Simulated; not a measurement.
## From LDA to G0W0: SnS2 (P6_3mc)

Aim: the quasiparticle gap of SnS2 (P6_3mc), starting from LDA.

Method: LDA, then G0W0 on it, plane waves, PAW.

## (1) Starting point

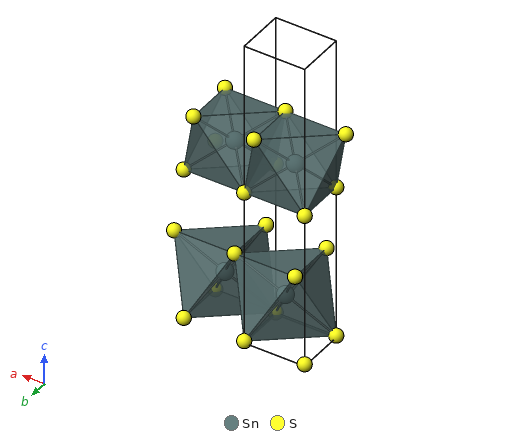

The starting structure, seen from a free direction (tin teal, sulfur yellow). 2×1×1 cells are drawn. Bonds to atoms that aren't drawn are left out. Some periodic images of atoms are drawn too.

The cell and positions are those that the Materials Project relaxed with its own functionals (PBE, PBE+U or r2SCAN), kept fixed. This is not the form that SnS2 usually takes at ambient conditions. The default PAW set here is soft_2. Its files were made with PBE.

## (2) The LDA band structure

Levels along a band path and on the mesh show where this functional puts the band edges.

This step: DFT, LDA, plane waves, PAW.

The input, input.yaml:

```yaml
crystal:
  lattice:
    - [3.6758468805, 0.0, 0.0]
    - [-1.8379234402, 3.1833767789, 0.0]
    - [0.0, 0.0, 12.33894862]
  atoms:
    - { symbol: Sn, position: [0.33333333, 0.66666667, 0.62501007] }
    - { symbol: Sn, position: [0.66666667, 0.33333333, 0.12501007] }
    - { symbol: S, position: [0.66666667, 0.33333333, 0.74340412] }
    - { symbol: S, position: [0.33333333, 0.66666667, 0.24340412] }
    - { symbol: S, position: [0.0, 0.0, 0.00658781] }
    - { symbol: S, position: [0.0, 0.0, 0.50658781] }
kpoints:
  mp_grid: { grid: [12, 12, 2] }
  band_path:
    path:
      - [[0.0, 0.0, 0.0], [0.5, 0.0, 0.0], [0.33333333, 0.33333333, 0.0], [0.0, 0.0, 0.0], [0.0, 0.0, 0.5], [0.5, 0.0, 0.5], [0.33333333, 0.33333333, 0.5], [0.0, 0.0, 0.5]]
      - [[0.5, 0.0, 0.5], [0.5, 0.0, 0.0]]
      - [[0.33333333, 0.33333333, 0.5], [0.33333333, 0.33333333, 0.0]]
    npoints: 10
hamiltonian:
  xc: lda
scf:
  occupations: { method: fermi_dirac, width: 0.02 }
  n_extra_bands: 6
output:
  eigenvalues: true
```

Run with:

```console
$ dft run input.yaml --threads 16 --pin off --max-ram 82944MiB --backend cuda --events-out ev --progress --plain --runs-dir out --devices 1 --max-vram 78GiB
```

Numbers of over 12 decimals in the logs are rounded to 6 here.

What it wrote:

```text
scf.n_extra_bands = 6 over 26 filled bands (N_el = 52.0): the run solves 32 bands
GPUs: using 1 of 1 available (devices: 1).
Engine: dft, aarch64-unknown-linux-gnu
Pseudopotentials: kind: paw
Pseudopotential: Sn, paw, valence charge 14, recommended cutoff 420 eV (normal), Sn.paw
Pseudopotential: S, paw, valence charge 6, recommended cutoff 420 eV (normal), S.paw
Functional definition: SPW92
  exchange = slater_x
  correlation = pw_c
device memory: the entry about to start is reckoned to put 3.2 GiB on a device that reports 168.1 GiB free (of which the cap on the GPU budget leaves the run 78.0 GiB)
GPU FFT provider: cuFFT
GPU libraries: cuBLAS 13.8.1, cuFFT 12.4.0, cuSOLVER 12.3.2
GPU matrix products: emulated (plane waves: as basis.precision tells), large ones in fixed point in workspaces of 1.00 GiB
Crystal: 6 atoms, lattice volume = 144.386 Å³
Basis set: ecut = 420 eV, 2837 PW (Γ)
Bands: 32, of which v1, the nominal top of the filled ones, is band 26 counted from 1 (25 counted from 0)
Symmetry: 12 space group operations
Space group: P63mc (ITA 186), of the structure as read, at distance tolerance 5.2e-5 Å
k-points: 38 of 288
Non-local potential: Sn, projectors of the file, l = 0: 2, l = 1: 2, l = 2: 2, l = 3: 2
Non-local potential: S, projectors of the file, l = 0: 2, l = 1: 2, l = 2: 2
PAW form: soft (Blöchl's): semilocal exchange-correlation on the pseudo side does not see the compensation charge
PAW frozen core: Sn, regenerated for the run's functional, and the local potential with it (the file was generated under x = pbe(κ = 0.804, μ = 0.219515), c = pbe(β = 0.066725))
PAW frozen core: S, regenerated for the run's functional, and the local potential with it (the file was generated under x = pbe(κ = 0.804, μ = 0.219515), c = pbe(β = 0.066725))
PAW one-centre angular grid: Sn, 590 points (default); XC on 64 Gauss nodes
PAW one-centre angular grid: S, 110 points (default); XC on 64 Gauss nodes
Initial density: superposition of atomic densities (neutral atoms: chi_scale 0, normalization atom), corrected by the library's trained network
Initial wavefunctions: pseudopotential atomic-orbital guess
GPU buffer pool allocated for 56250 grid points (all kernels)
GPU transforms: local potential and band sums: pruned to the plane-wave sphere, on 25×25×90
Functional: x = slater, c = lda
SCF iter   1: F=—  HF=-15239.538708 eV  |F-HF|=—  |Δ(HF+E_count)|=         —  Δρ=7.50e-3  dr2=8.23e-2  ethr=1.77e-3  ⟨swp⟩=7.6  Hψ=5714  notcnv=0
preconditioner: auto → Resta (q_TF=auto, 2.301 Å⁻¹)  ε∞=3.1  [insulator: Δε(μ)=1.178 eV  Ē_g=15.340 eV  σ=0.020 eV  W_gap=1.00  n_scr=38 (ndim 8)  ℏωp=22.3 eV  f_vac=0.051  D(μ)=0.00/eV (n_scr^D=0)  ε∞_Penn≈3.1]
SCF iter   2: F=—  HF=-15239.517106 eV  |F-HF|=—  |Δ(HF+E_count)|=   2.16e-2  Δρ=3.27e-3  dr2=1.04e-2  ethr=1.58e-4  ⟨swp⟩=2.9  Hψ=2101  notcnv=0  defer=76
SCF iter   3: F=—  HF=-15239.514117 eV  |F-HF|=—  |Δ(HF+E_count)|=   2.99e-3  Δρ=7.26e-4  dr2=6.69e-4  ethr=2.01e-5  ⟨swp⟩=2.0  Hψ=2280  notcnv=0  defer=76
SCF iter   4: F=—  HF=-15239.514050 eV  |F-HF|=—  |Δ(HF+E_count)|=   6.69e-5  Δρ=1.82e-4  dr2=6.27e-5  ethr=1.29e-6  ⟨swp⟩=3.0  Hψ=2373  notcnv=0  defer=76
SCF iter   5: F=—  HF=-15239.514090 eV  |F-HF|=—  |Δ(HF+E_count)|=   3.97e-5  Δρ=4.37e-5  dr2=3.88e-6  ethr=1.21e-7  ⟨swp⟩=3.0  Hψ=2305  notcnv=0  defer=76
SCF iter   6: F=—  HF=-15239.514092 eV  |F-HF|=—  |Δ(HF+E_count)|=   1.74e-6  Δρ=9.26e-6  dr2=1.85e-7  ethr=7.47e-9  ⟨swp⟩=2.1  Hψ=1737  notcnv=0  defer=76
SCF iter   7: F=-15239.514092 eV  HF=-15239.514092 eV  |F-HF|=4.12e-8  |Δ(HF+E_count)|=   4.38e-8  Δρ=4.21e-6  dr2=5.58e-8  ethr=1.92e-10  ⟨swp⟩=8.1  Hψ=3543  notcnv=0
SCF 1 converged in 7 iterations: F = -15239.514092 eV  dr2 = 5.58e-8
  greatest PAW one-centre occupation: 0.994 electrons in one spin orbital (limit 2), on the Sn atom at site 1 (counted from 0), in its partial waves of l = 2
device memory: the entry about to start is reckoned to put 4.8 GiB on a device that reports 168.1 GiB free (of which the cap on the GPU budget leaves the run 78.0 GiB)
NSCF: frozen V_eff on 93 k-points, pencils in batches of 32, up to order 144
SCF converged after 7 iterations
Free energy (F): -15239.514092 eV
Harris-Foulkes:  -15239.514092 eV  (|F-HF|=4.12e-8)
Internal energy: -15239.514092 eV  (E = F + TS)
E sigma→0 (E₀):  -15239.514092 eV
Fermi energy:    6.005497 eV
--- Per-component energies (eV) ---
  E_band       = -288.369048
  E_kinetic    = 803.342925
  E_local      = -3521.019931  (includes V_loc(G=0)·N_el)
  E_nonlocal   = 66.382727
  E_hartree    = 1828.212449
  E_xc         = -1138.294730
  E_vxc        = -543.077756  (∫ρ·V_xc dr)
  E_paw        = -10276.586857  (= ΣΔE_a)
  E_vpaw       = -750.419389  (= ΣTr[D̂ρ^β])
  E_aug_tail   = 0.000005  (compensation charges beyond the density's cutoff)
  E_ewald      = -3003.013266
  E_core_change = 1.462587  (= ΣΔE_core)
  E_smearing   = -0.000000  (= −TS)
  E_closure    = 0.000000  (closes the sum)
  Σ components = -15239.514092   (vs F -15239.514092, Δ=0.00e0)
--- Band table (eV; the first three rows and the last of 38) ---
  k-point 0: bands = [... 22 lower, 5.1580, 5.2331, 5.2331, 5.3185, 7.1333, 8.1528, 8.8777, 8.9589, ... 2 higher]
  k-point 1: bands = [... 22 lower, 5.1983, 5.1983, 5.1983, 5.1983, 7.7412, 7.7412, 8.9175, 8.9175, ... 2 higher]
  k-point 2: bands = [... 22 lower, 4.9188, 5.2263, 5.3164, 5.3228, 7.5997, 8.2769, 9.2963, 9.3672, ... 2 higher]
  k-point 37: bands = [... 22 lower, 4.6925, 4.6925, 4.6943, 4.6943, 7.9008, 7.9008, 11.3809, 11.3809, ... 2 higher]
```

The job ended after 1.4 s (1 × NVIDIA GB200 (shared by 2 runs) with 16 threads of Arm Neoverse V2, shared host; peak memory 1.1 GiB; 2.7 s of CPU time).

This step gave:

* filled bands: 26
* gap: 1.213 eV
* valence top at: k = (0.133, 0.133, 0.000)
* conduction bottom at: M
* least direct gap: 1.438 eV

Over mesh and path the gap is 1.213 eV, from k = (0.133, 0.133, 0.000) to k = (0.500, 0.000, 0.000). The least direct gap found is 1.438 eV, at k = (0.500, 0.000, 0.000). On the 12×12×2 mesh alone the same run gives 1.228 eV, so that mesh misses an edge of LDA: 1.228 − 1.213 = +0.015 eV.

The electronic bands at the labelled points (eV, zero at the top of the highest nominally filled band):

| point | band 23 | band 24 | band 25 | band 26 | band 27 | band 28 | band 29 | band 30 |
| --- | --- | --- | --- | --- | --- | --- | --- | --- |
| Γ | -0.23 | -0.15 | -0.15 | -0.07 | 1.75 | 2.77 | 3.49 | 3.57 |
| M | -0.73 | -0.43 | -0.31 | -0.22 | 1.21 | 1.52 | 4.39 | 4.67 |
| K | -1.05 | -0.73 | -0.73 | -0.33 | 2.59 | 2.59 | 5.45 | 5.87 |
| Γ | -0.23 | -0.15 | -0.15 | -0.07 | 1.75 | 2.77 | 3.49 | 3.57 |
| A | -0.19 | -0.19 | -0.19 | -0.19 | 2.36 | 2.36 | 3.53 | 3.53 |
| L | -0.61 | -0.61 | -0.33 | -0.33 | 1.44 | 1.44 | 4.48 | 4.48 |
| H | -0.69 | -0.69 | -0.69 | -0.69 | 2.52 | 2.52 | 6.00 | 6.00 |
| A | -0.19 | -0.19 | -0.19 | -0.19 | 2.36 | 2.36 | 3.53 | 3.53 |
| jump to L | -0.61 | -0.61 | -0.33 | -0.33 | 1.44 | 1.44 | 4.48 | 4.48 |
| M | -0.73 | -0.43 | -0.31 | -0.22 | 1.21 | 1.52 | 4.39 | 4.67 |
| jump to H | -0.69 | -0.69 | -0.69 | -0.69 | 2.52 | 2.52 | 6.00 | 6.00 |
| K | -1.05 | -0.73 | -0.73 | -0.33 | 2.59 | 2.59 | 5.45 | 5.87 |

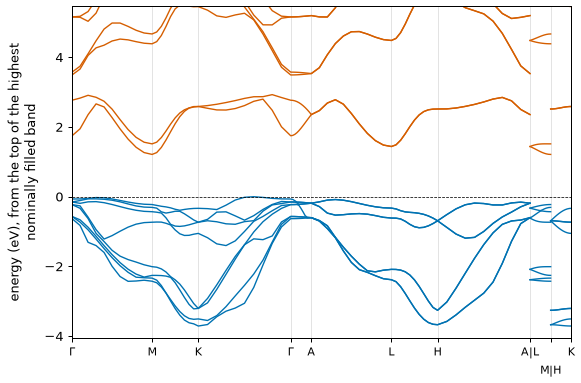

Electronic bands along the path; lines of filled and empty bands in two colours.

[end of part 1 of 2]

[Paths, hosts, dates, memory and timing lines, banners, echoed tables and standing remarks are left out of the program output.]

[Logs are printed without paths, hosts, clocks, repeated set-up lines and the standing remarks that a program may print on its own settings, such as how far it seeks lower states.]

[Runs of the session that timed out or met a known fault of the program may be left out.]

[Cells called generated may have been cut or substituted from an entry of the Crystallography Open Database or the Materials Project.]

[Hosts, paths, dates, database ids (printed as entryN), source tags and the programs' standing remarks are cut or masked in the printed files.]

[Where an RPA ε∞ is given, it is that of the G0W0 mesh and is not shown converged in it. Names of k-points follow the symmetry that the program found, which can be lower than the space group named. Band edges on a path are those of the sampled points; other points can move an edge, and change direct to indirect where valleys lie close.]

[Hybrid gaps are those of their k-mesh and are not shown converged in it.]
